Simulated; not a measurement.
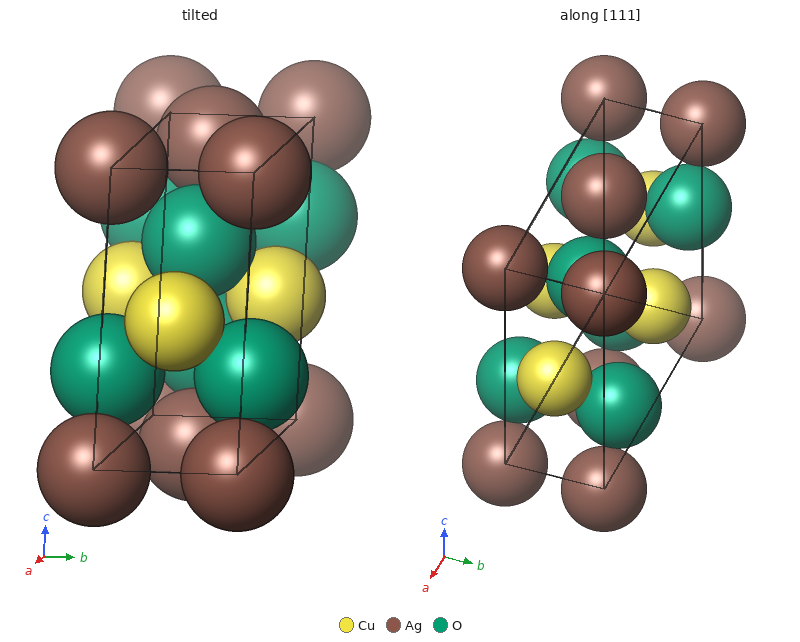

Space-filling representation of a periodic structure, projected slightly off an axis and along [111]. The conventional unit cell is outlined; an atom on or near a face, edge or corner is repeated at each equivalent position. Cell: a = 6.076 Å, b = 2.809 Å, c = 5.873 Å, α = 90.00°, β = 107.99°, γ = 90.00°.

- Formula: CuAgO2.
- Space group C2/m (No. 12), lattice base-centred monoclinic.
- Atoms per cell: 8 (2 Cu, 2 Ag, 4 O).

Origin of the cell: a structure as deposited in the Crystallography Open Database. Earlier steps of the study may have refined or changed the cell and positions. It was set up as input for a calculation with the program.

The run behind this (4 atoms in its input) lasted 3.3 s of wall time on one thread (processor not recorded). The program was a development build.
